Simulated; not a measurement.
**ZnAu: a listed cell, distorted in several ways**

How do energy, forces, pressure and gap of ZnAu change under moves of single atoms, random distortions, further strains and shifts, distortions that keep the symmetry, other functionals? Each case is one self-consistent run.

Program: an electronic-structure code. Level of theory: DFT PBE, scalar-relativistic, plane waves, PAW. These are calculated values, not measurements.

1 further run of the same task is left out (set aside as unsound or not needed).

### 1 Starting point

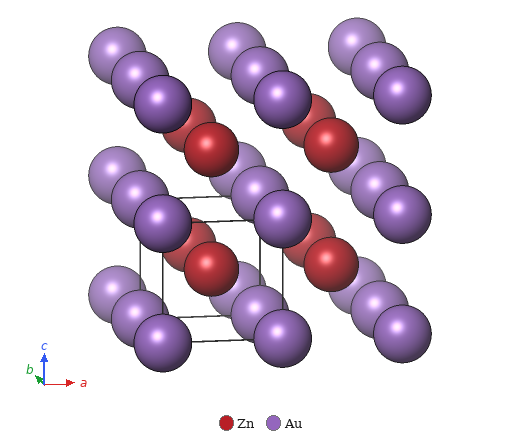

Start, viewed slightly off an axis; zinc red, gold purple. 2×2×2 cells are drawn. Atoms on the faces are drawn again on the opposite ones.

As a file:

```cif
data_structure
_symmetry_space_group_name_H-M 'P 1'
_symmetry_Int_Tables_number 1
_cell_length_a 3.1470
_cell_length_b 3.1470
_cell_length_c 3.1470
_cell_angle_alpha 90.000
_cell_angle_beta 90.000
_cell_angle_gamma 90.000
_cell_volume 31.17
loop_
_atom_site_label
_atom_site_type_symbol
_atom_site_fract_x
_atom_site_fract_y
_atom_site_fract_z
_atom_site_occupancy
Zn1 Zn 0.50000 0.50000 0.50000 1
Au1 Au 0.00000 0.00000 0.00000 1
```

The structure comes from the Crystallography Open Database.

### 2 A change within the space group

Against the listed cell: strain xx, yy, zz, yz, xz, xy = -1.4, -1.4, -1.4, +0.0, +0.0, +0.0 %.

input.yaml reads:

```yaml
crystal:
  lattice:
    - [3.10328817, 0.0, 0.0]
    - [0.0, 3.10328817, 0.0]
    - [0.0, 0.0, 3.10328817]
  atoms:
    - { symbol: Zn, position: [0.5, 0.5, 0.5] }
    - { symbol: Au, position: [0.0, 0.0, 0.0] }
basis:
  ecutwfc: 420
kpoints:
  mp_grid: { grid: [14, 14, 14] }
hamiltonian:
  xc: pbe
scf:
  occupations: { method: gaussian, width: 0.1 }
output:
  forces: true
  stress: true
  eigenvalues: true
```

On the command line:

```bash
$ dft run input.yaml --threads 1 --pin off --max-ram 1331MiB --backend cpu --events-out ev --progress --plain --runs-dir out
```

Log, shortened:

```text
Warning: RAYON_NUM_THREADS=1 ignored (pool sized by the plan → 1); use --threads N
[...]
Pseudopotentials: kind: paw
Pseudopotential: Zn, paw, valence charge 12, recommended cutoff 420 eV (normal), Zn.paw
Pseudopotential: Au, paw, valence charge 19, recommended cutoff 420 eV (normal), Au.paw
Functional definition: PBE
[...]
Crystal: 2 atoms, lattice volume = 29.886 Å³
Basis set: ecut = 420 eV, 587 PW (Γ), exchange–correlation on 48×48×48 points (8 copies of the dense FFT grid, shifted against one another)
Bands: 20, of which v1, the nominal top of the filled ones, is band 16 counted from 1 (15 counted from 0)
Symmetry: 48 space group operations
Space group: Pm-3m (ITA 221), of the structure as read, at distance tolerance 3.1e-5 Å
k-points: 120 of 2744
[...]
SCF iter   1: F=—  HF=-16468.698257 eV  |F-HF|=—  |Δ(HF+E_count)|=         —  Δρ=1.97e-3  dr2=1.04e-3  ethr=1.77e-3  ⟨swp⟩=5.0  Hψ=10078  notcnv=0
[...]
SCF iter   6: F=-16468.699236 eV  HF=-16468.699236 eV  |F-HF|=4.29e-9  |Δ(HF+E_count)|=   5.71e-8  Δρ=5.52e-6  dr2=9.30e-9  ethr=3.23e-10  ⟨swp⟩=5.6  Hψ=9934  notcnv=0
[...]
SCF converged after 6 iterations
Free energy (F): -16468.699236 eV
[...]
E sigma→0 (E₀):  -16468.697381 eV
Entropy (-TS):   -0.003711 eV (-1.855 meV/atom)
Fermi energy:    18.039069 eV
[...]
--- Forces (eV/Å), atoms counted from 1 ---
  atom   1  Zn     0.00000000    -0.00000000     0.00000000
  atom   2  Au     0.00000000    -0.00000000    -0.00000000
[...]
--- Stress (GPa, compression-positive) ---
       11.492987       0.000000       0.000000
        0.000000      11.492987      -0.000000
       -0.000000      -0.000000      11.492987
  P = ⅓ Tr σ = 11.4930 GPa (114.930 kbar)
--- Band table (eV; the first three rows and the last of 120) ---
  k-point 0: bands = ["-88.2929", "-39.7143", "-39.7143", "-39.7143", "6.9942", "9.6772", "9.6772", "10.4784", "10.4784", "10.4784", "12.4314", "12.4314", "14.2118", "14.2118", "14.2118", "23.0649", "23.0649", "23.0649", "27.4291", "30.3987"]
[...]
```

Wall time 3.9 s (1 thread of an x86-64 CPU, shared host); peak memory 0.4 GiB.

### 3 Functional and cell changed: PBEsol

What differs from the listed cell: strain xx, yy, zz, yz, xz, xy = +0.3, +0.3, +0.3, +0.0, +0.0, +0.0 %.

input.yaml, as its differences from that of step 2:

```diff
@@ -2,5 +2,5 @@
   lattice:
-    - [3.10328817, 0.0, 0.0]
-    - [0.0, 3.10328817, 0.0]
-    - [0.0, 0.0, 3.10328817]
+    - [3.1554969, 0.0, 0.0]
+    - [0.0, 3.1554969, 0.0]
+    - [0.0, 0.0, 3.1554969]
   atoms:
@@ -13,3 +13,3 @@
 hamiltonian:
-  xc: pbe
+  xc: pbesol
 scf:
@@ -20 +20,2 @@
   eigenvalues: true
+  populations: true
```

On the command line:

```bash
$ dft run input.yaml --threads 1 --pin off --max-ram 1331MiB --backend cpu --events-out ev --progress --plain --runs-dir out
```

Log, shortened:

```text
Warning: RAYON_NUM_THREADS=1 ignored (pool sized by the plan → 1); use --threads N
[...]
[... 3 set-up lines as earlier in the session ...]
Functional definition: PBEsol
[...]
Crystal: 2 atoms, lattice volume = 31.420 Å³
Basis set: ecut = 420 eV, 619 PW (Γ), exchange–correlation on 48×48×48 points (8 copies of the dense FFT grid, shifted against one another)
Bands: 20, of which v1, the nominal top of the filled ones, is band 16 counted from 1 (15 counted from 0)
[... 1 set-up line as earlier in the session ...]
Space group: Pm-3m (ITA 221), of the structure as read, at distance tolerance 3.2e-5 Å
k-points: 120 of 2744
[...]
SCF iter   1: F=—  HF=-16288.442141 eV  |F-HF|=—  |Δ(HF+E_count)|=         —  Δρ=4.97e-3  dr2=4.78e-3  ethr=1.77e-3  ⟨swp⟩=5.1  Hψ=10043  notcnv=0
[...]
SCF converged after 6 iterations
Free energy (F): -16288.441620 eV
[...]
E sigma→0 (E₀):  -16288.439694 eV
Entropy (-TS):   -0.003852 eV (-1.926 meV/atom)
Fermi energy:    16.676426 eV
[...]
--- Forces (eV/Å), atoms counted from 1 ---
  atom   1  Zn     0.00000000    -0.00000000     0.00000000
  atom   2  Au    -0.00000000     0.00000000    -0.00000000
[...]
--- Stress (GPa, compression-positive) ---
       -3.450908      -0.000000       0.000000
        0.000000      -3.450908       0.000000
        0.000000      -0.000000      -3.450908
  P = ⅓ Tr σ = -3.4509 GPa (-34.509 kbar)
--- Band table (eV; the first three rows and the last of 120) ---
  k-point 0: bands = ["-89.4894", "-40.8588", "-40.8588", "-40.8588", "6.1081", "8.6400", "8.6400", "9.3229", "9.3229", "9.3229", "11.3197", "11.3197", "12.9977", "12.9977", "12.9977", "21.6257", "21.6257", "21.6257", "25.4287", "28.7111"]
[...]
--- Löwdin populations: 2 sites ---
  site symbol       q [e]
     0     Zn     11.1675
     1     Au     19.1611
  spilling = 0.021658 (of n_electrons = 31.000000)
```

Run time: 4.5 s. Hardware: 1 thread of an x86-64 CPU, shared host; peak memory 0.41 GiB.

Per atom:

```tsv
atom	Löwdin electrons
Zn1	11.17
Au2	19.16
```

The Löwdin counts miss 0.67 of the 31 electrons, which the atomic orbitals do not span, so they are no charges.

### 4 A change within the space group

Against the listed cell: strain xx, yy, zz, yz, xz, xy = +4.6, +4.6, +4.6, +0.0, +0.0, +0.0 %.

input.yaml reads:

```yaml
crystal:
  lattice:
    - [3.29254875, 0.0, 0.0]
    - [0.0, 3.29254875, 0.0]
    - [0.0, 0.0, 3.29254875]
  atoms:
    - { symbol: Zn, position: [0.5, 0.5, 0.5] }
    - { symbol: Au, position: [0.0, 0.0, 0.0] }
basis:
  ecutwfc: 420
kpoints:
  mp_grid: { grid: [14, 14, 14] }
hamiltonian:
  xc: pbe
scf:
  occupations: { method: gaussian, width: 0.1 }
output:
  forces: true
  stress: true
  eigenvalues: true
```

On the command line:

```bash
$ dft run input.yaml --threads 1 --pin off --max-ram 1331MiB --backend cpu --events-out ev --progress --plain --runs-dir out
```

Log, shortened:

```text
Warning: RAYON_NUM_THREADS=1 ignored (pool sized by the plan → 1); use --threads N
[...]
[... 4 set-up lines as earlier in the session ...]
[...]
Crystal: 2 atoms, lattice volume = 35.694 Å³
Basis set: ecut = 420 eV, 739 PW (Γ), exchange–correlation on 48×48×48 points (8 copies of the dense FFT grid, shifted against one another)
Bands: 20, of which v1, the nominal top of the filled ones, is band 16 counted from 1 (15 counted from 0)
[... 1 set-up line as earlier in the session ...]
Space group: Pm-3m (ITA 221), of the structure as read, at distance tolerance 3.3e-5 Å
k-points: 120 of 2744
[...]
SCF iter   1: F=—  HF=-16468.679027 eV  |F-HF|=—  |Δ(HF+E_count)|=         —  Δρ=1.32e-3  dr2=6.90e-4  ethr=1.77e-3  ⟨swp⟩=5.2  Hψ=10033  notcnv=0
[...]
SCF iter   6: F=-16468.679994 eV  HF=-16468.679994 eV  |F-HF|=2.81e-9  |Δ(HF+E_count)|=   2.68e-8  Δρ=5.13e-6  dr2=7.41e-9  ethr=3.23e-10  ⟨swp⟩=5.3  Hψ=9205  notcnv=0
[...]
SCF converged after 6 iterations
Free energy (F): -16468.679994 eV
[...]
E sigma→0 (E₀):  -16468.678345 eV
Entropy (-TS):   -0.003298 eV (-1.649 meV/atom)
Fermi energy:    14.213070 eV
[...]
--- Forces (eV/Å), atoms counted from 1 ---
  atom   1  Zn     0.00000000    -0.00000000     0.00000000
  atom   2  Au    -0.00000000     0.00000000     0.00000000
[...]
--- Stress (GPa, compression-positive) ---
       -8.664524       0.000000       0.000000
        0.000000      -8.664524       0.000000
       -0.000000       0.000000      -8.664524
  P = ⅓ Tr σ = -8.6645 GPa (-86.645 kbar)
--- Band table (eV; the first three rows and the last of 120) ---
  k-point 0: bands = ["-91.4989", "-42.9185", "-42.9185", "-42.9185", "4.8210", "6.6718", "6.6718", "7.1038", "7.1038", "7.1038", "9.3342", "9.3342", "10.7469", "10.7469", "10.7469", "19.0363", "19.0363", "19.0363", "21.4960", "25.4243"]
[...]
```

Run time: 3.7 s. Hardware: 1 thread of an x86-64 CPU, shared host; peak memory 0.42 GiB.

### 5 A single atom displaced

What differs from the listed cell: atom 1 (Zn) moved by 0.37 Å.

input.yaml reads:

```yaml
crystal:
  lattice:
    - [3.147, 0.0, 0.0]
    - [0.0, 3.147, 0.0]
    - [0.0, 0.0, 3.147]
  atoms:
    - { symbol: Zn, position: [0.4281251986, 0.4572132189, 0.4151318716] }
    - { symbol: Au, position: [0.0, 0.0, 0.0] }
basis:
  ecutwfc: 420
kpoints:
  mp_grid: { grid: [12, 12, 12] }
hamiltonian:
  xc: pbe
scf:
  occupations: { method: gaussian, width: 0.1 }
output:
  forces: true
  stress: true
  eigenvalues: true
```

On the command line:

```bash
$ dft run input.yaml --threads 1 --pin off --max-ram 1331MiB --backend cpu --events-out ev --progress --plain --runs-dir out
```

Log, shortened:

```text
Warning: RAYON_NUM_THREADS=1 ignored (pool sized by the plan → 1); use --threads N
[...]
[... 4 set-up lines as earlier in the session ...]
[...]
Crystal: 2 atoms, lattice volume = 31.167 Å³
Basis set: ecut = 420 eV, 619 PW (Γ), exchange–correlation on 48×48×48 points (8 copies of the dense FFT grid, shifted against one another)
Bands: 20, of which v1, the nominal top of the filled ones, is band 16 counted from 1 (15 counted from 0)
Symmetry: 1 space group operations
Space group: P1 (ITA 1), of the structure as read, at distance tolerance 3.1e-5 Å
k-points: 868 of 1728 (time reversal used)
[...]
SCF iter   1: F=—  HF=-16468.436528 eV  |F-HF|=—  |Δ(HF+E_count)|=         —  Δρ=2.12e-3  dr2=9.43e-4  ethr=1.77e-3  ⟨swp⟩=5.0  Hψ=73502  notcnv=0
[...]
SCF iter   6: F=-16468.437756 eV  HF=-16468.437756 eV  |F-HF|=5.19e-8  |Δ(HF+E_count)|=   1.55e-7  Δρ=1.30e-5  dr2=6.74e-8  ethr=3.23e-10  ⟨swp⟩=5.3  Hψ=69094  notcnv=0
[...]
SCF converged after 6 iterations
Free energy (F): -16468.437756 eV
[...]
E sigma→0 (E₀):  -16468.436664 eV
Entropy (-TS):   -0.002186 eV (-1.093 meV/atom)
Fermi energy:    17.151032 eV
[...]
--- Forces (eV/Å), atoms counted from 1 ---
  atom   1  Zn     1.31938381     0.91973426     1.43009945
  atom   2  Au    -1.31960335    -0.92000448    -1.43029319
[...]
--- Stress (GPa, compression-positive) ---
       12.472455       4.132126       6.614237
        4.132127      14.625980       4.521359
        6.614237       4.521358      11.442748
  P = ⅓ Tr σ = 12.8471 GPa (128.471 kbar)
--- Band table (eV; the first three rows and the last of 868) ---
  k-point 0: bands = ["-89.1667", "-40.6279", "-40.5898", "-40.5688", "6.4136", "8.8164", "8.9108", "9.3890", "9.6462", "9.6731", "11.4602", "11.5791", "13.1805", "13.1922", "13.3122", "22.1958", "22.3600", "22.4882", "25.6626", "28.7726"]
[...]
```

Wall time 39 s (1 thread of an x86-64 CPU, shared host); peak memory 0.84 GiB.

### 6 A distortion that keeps the symmetry

The change: strain xx, yy, zz, yz, xz, xy = -1.3, -1.3, -1.3, +0.0, +0.0, +0.0 %.

input.yaml reads:

```yaml
crystal:
  lattice:
    - [3.10690722, 0.0, 0.0]
    - [0.0, 3.10690722, 0.0]
    - [0.0, 0.0, 3.10690722]
  atoms:
    - { symbol: Zn, position: [0.5, 0.5, 0.5] }
    - { symbol: Au, position: [0.0, 0.0, 0.0] }
basis:
  ecutwfc: 420
kpoints:
  mp_grid: { grid: [14, 14, 14] }
hamiltonian:
  xc: pbe
scf:
  occupations: { method: gaussian, width: 0.1 }
output:
  forces: true
  stress: true
  eigenvalues: true
```

On the command line:

```bash
$ dft run input.yaml --threads 1 --pin off --max-ram 1331MiB --backend cpu --events-out ev --progress --plain --runs-dir out
```

Log, shortened:

```text
Warning: RAYON_NUM_THREADS=1 ignored (pool sized by the plan → 1); use --threads N
[...]
[... 4 set-up lines as earlier in the session ...]
[...]
Crystal: 2 atoms, lattice volume = 29.991 Å³
Basis set: ecut = 420 eV, 587 PW (Γ), exchange–correlation on 48×48×48 points (8 copies of the dense FFT grid, shifted against one another)
Bands: 20, of which v1, the nominal top of the filled ones, is band 16 counted from 1 (15 counted from 0)
[... 2 set-up lines as earlier in the session ...]
k-points: 120 of 2744
[...]
SCF iter   1: F=—  HF=-16468.705550 eV  |F-HF|=—  |Δ(HF+E_count)|=         —  Δρ=1.96e-3  dr2=1.03e-3  ethr=1.77e-3  ⟨swp⟩=5.0  Hψ=10090  notcnv=0
[...]
SCF iter   6: F=-16468.706529 eV  HF=-16468.706529 eV  |F-HF|=4.66e-9  |Δ(HF+E_count)|=   5.90e-8  Δρ=5.51e-6  dr2=9.61e-9  ethr=3.23e-10  ⟨swp⟩=5.6  Hψ=10009  notcnv=0
[...]
SCF converged after 6 iterations
Free energy (F): -16468.706529 eV
[...]
E sigma→0 (E₀):  -16468.704666 eV
Entropy (-TS):   -0.003726 eV (-1.863 meV/atom)
Fermi energy:    17.956214 eV
[...]
--- Forces (eV/Å), atoms counted from 1 ---
  atom   1  Zn     0.00000000    -0.00000000    -0.00000000
  atom   2  Au    -0.00000000    -0.00000000    -0.00000000
[...]
--- Stress (GPa, compression-positive) ---
       10.882087       0.000000       0.000000
        0.000000      10.882087       0.000000
        0.000000       0.000000      10.882087
  P = ⅓ Tr σ = 10.8821 GPa (108.821 kbar)
--- Band table (eV; the first three rows and the last of 120) ---
  k-point 0: bands = ["-88.3623", "-39.7836", "-39.7836", "-39.7836", "6.9470", "9.6156", "9.6156", "10.4073", "10.4073", "10.4073", "12.3635", "12.3635", "14.1367", "14.1367", "14.1367", "22.9787", "22.9787", "22.9787", "27.3018", "30.2924"]
[...]
```

Run time: 3.4 s. Hardware: 1 thread of an x86-64 CPU, shared host; peak memory 0.42 GiB.

### 7 A change within the space group

What differs from the listed cell: strain xx, yy, zz, yz, xz, xy = +2.0, +2.0, +2.0, +0.0, +0.0, +0.0 %.

input.yaml, as its differences from that of step 6:

```diff
@@ -2,5 +2,5 @@
   lattice:
-    - [3.10690722, 0.0, 0.0]
-    - [0.0, 3.10690722, 0.0]
-    - [0.0, 0.0, 3.10690722]
+    - [3.20864973, 0.0, 0.0]
+    - [0.0, 3.20864973, 0.0]
+    - [0.0, 0.0, 3.20864973]
   atoms:
```

On the command line:

```bash
$ dft run input.yaml --threads 1 --pin off --max-ram 1331MiB --backend cpu --events-out ev --progress --plain --runs-dir out
```

Log, shortened:

```text
Warning: RAYON_NUM_THREADS=1 ignored (pool sized by the plan → 1); use --threads N
[...]
[... 4 set-up lines as earlier in the session ...]
[...]
Crystal: 2 atoms, lattice volume = 33.034 Å³
Basis set: ecut = 420 eV, 619 PW (Γ), exchange–correlation on 48×48×48 points (8 copies of the dense FFT grid, shifted against one another)
Bands: 20, of which v1, the nominal top of the filled ones, is band 16 counted from 1 (15 counted from 0)
[... 2 set-up lines as earlier in the session ...]
k-points: 120 of 2744
[...]
SCF iter   1: F=—  HF=-16468.774649 eV  |F-HF|=—  |Δ(HF+E_count)|=         —  Δρ=1.59e-3  dr2=7.66e-4  ethr=1.77e-3  ⟨swp⟩=5.2  Hψ=10019  notcnv=0
[...]
SCF iter   6: F=-16468.775671 eV  HF=-16468.775671 eV  |F-HF|=3.82e-10  |Δ(HF+E_count)|=   4.51e-9  Δρ=4.93e-6  dr2=5.64e-9  ethr=1.79e-10  ⟨swp⟩=3.5  Hψ=9499  notcnv=0
[...]
SCF converged after 6 iterations
Free energy (F): -16468.775671 eV
[...]
E sigma→0 (E₀):  -16468.773918 eV
Entropy (-TS):   -0.003507 eV (-1.754 meV/atom)
Fermi energy:    15.794062 eV
[...]
--- Forces (eV/Å), atoms counted from 1 ---
  atom   1  Zn     0.00000000    -0.00000000     0.00000000
  atom   2  Au    -0.00000000     0.00000000     0.00000000
[...]
--- Stress (GPa, compression-positive) ---
       -2.268667      -0.000000       0.000000
       -0.000000      -2.268667       0.000000
        0.000000       0.000000      -2.268667
  P = ⅓ Tr σ = -2.2687 GPa (-22.687 kbar)
--- Band table (eV; the first three rows and the last of 120) ---
  k-point 0: bands = ["-90.1788", "-41.5978", "-41.5978", "-41.5978", "5.7143", "7.9502", "7.9502", "8.5172", "8.5172", "8.5172", "10.5999", "10.5999", "12.1722", "12.1722", "12.1722", "20.7077", "20.7077", "20.7077", "23.9531", "27.4889"]
[...]
```

Wall time 3.7 s (1 thread of an x86-64 CPU, shared host); peak memory 0.41 GiB.

### 8 Random moves and strain, cell strained

The change: strain xx, yy, zz, yz, xz, xy = +2.0, +5.2, +6.3, -2.1, +1.9, -3.0 %; atoms moved by 0.06 Å root mean square, at most 0.06 Å.

input.yaml reads:

```yaml
crystal:
  lattice:
    - [3.20871267, -0.09441, 0.05894331]
    - [-0.09441, 3.31017195, -0.0651429]
    - [0.05894331, -0.0651429, 3.3436875]
  atoms:
    - { symbol: Zn, position: [0.5003114077, 0.5186908167, 0.4962503972] }
    - { symbol: Au, position: [-0.0003114077, -0.0186908167, 0.0037496028] }
basis:
  ecutwfc: 420
kpoints:
  mp_grid: { grid: [12, 12, 12] }
hamiltonian:
  xc: pbe
scf:
  occupations: { method: gaussian, width: 0.1 }
output:
  forces: true
  stress: true
  eigenvalues: true
  populations: true
```

On the command line:

```bash
$ dft run input.yaml --threads 1 --pin off --max-ram 1331MiB --backend cpu --events-out ev --progress --plain --runs-dir out
```

Log, shortened:

```text
Warning: RAYON_NUM_THREADS=1 ignored (pool sized by the plan → 1); use --threads N
[...]
[... 4 set-up lines as earlier in the session ...]
[...]
Crystal: 2 atoms, lattice volume = 35.460 Å³
Basis set: ecut = 420 eV, 707 PW (Γ), exchange–correlation on 48×48×48 points (8 copies of the dense FFT grid, shifted against one another)
Bands: 20, of which v1, the nominal top of the filled ones, is band 16 counted from 1 (15 counted from 0)
[... 1 set-up line as earlier in the session ...]
Space group: P1 (ITA 1), of the structure as read, at distance tolerance 3.3e-5 Å
k-points: 868 of 1728 (time reversal used)
[...]
SCF converged after 6 iterations
Free energy (F): -16468.674346 eV
[...]
E sigma→0 (E₀):  -16468.673253 eV
Entropy (-TS):   -0.002188 eV (-1.094 meV/atom)
Fermi energy:    14.352429 eV
[...]
--- Forces (eV/Å), atoms counted from 1 ---
  atom   1  Zn    -0.08549101    -0.18091118     0.00106958
  atom   2  Au     0.08548297     0.18093495    -0.00107486
[...]
--- Stress (GPa, compression-positive) ---
       -6.941232       1.057609      -0.643746
        1.057609      -7.499214       0.361358
       -0.643746       0.361358      -7.347124
  P = ⅓ Tr σ = -7.2625 GPa (-72.625 kbar)
--- Band table (eV; the first three rows and the last of 868) ---
  k-point 0: bands = ["-91.4041", "-42.8389", "-42.8355", "-42.7979", "4.8859", "6.7593", "6.7789", "7.1376", "7.1973", "7.2813", "9.3752", "9.4817", "10.7966", "10.8672", "10.8690", "18.7004", "19.0778", "19.9276", "21.6628", "25.3664"]
[...]
--- Löwdin populations: 2 sites ---
  site symbol       q [e]
     0     Zn     11.2040
     1     Au     19.1914
  spilling = 0.019504 (of n_electrons = 31.000000)
```

Wall time 56 s (1 thread of an x86-64 CPU, shared host); peak memory 0.85 GiB.

Site by site:

```tsv
atom	Löwdin electrons
Zn1	11.20
Au2	19.19
```

The Löwdin counts miss 0.60 of the 31 electrons, which the atomic orbitals do not span, so they are no charges.

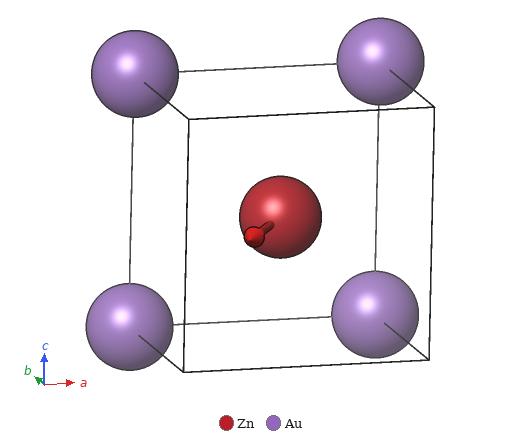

The distorted cell with the forces as red arrows; the longest stands for 0.20 eV/Å.

### 9 Results

| step | case | energy (meV/atom) | pressure (GPa) | largest force (eV/Å) | gap on the mesh (eV) |
| --- | --- | --- | --- | --- | --- |
| 2 | a change within the space group | +0.0 | 11.5 | 0.00 | 0.00 |
| 3 | functional and cell changed: PBEsol | n/a | -3.5 | 0.00 | 0.00 |
| 4 | a change within the space group | +9.5 | -8.7 | 0.00 | 0.00 |
| 5 | a single atom displaced | +130.4* | 12.8 | 2.15 | 0.00 |
| 6 | a distortion that keeps the symmetry | -3.6 | 10.9 | 0.00 | 0.00 |
| 7 | a change within the space group | -38.3 | -2.3 | 0.00 | 0.00 |
| 8 | random moves and strain, cell strained | +12.1* | -7.3 | 0.20 | 0.00 |

Energies are counted from step 2, with the smearing taken to zero; a star marks another k mesh, which can shift energies by itself, so starred rows don't rank against the others. Other atoms or functionals have another zero of energy (n/a). A gap of 0.00 means none on the mesh at this level.

What this shows: Among the distorted cells of the listed formula and level the largest force, 2.15 eV/Å, comes in step 5, shared by 2 atoms. The distorted cells of the listed formula and level show no gap on the mesh. Spin-orbit coupling is left out for Au.
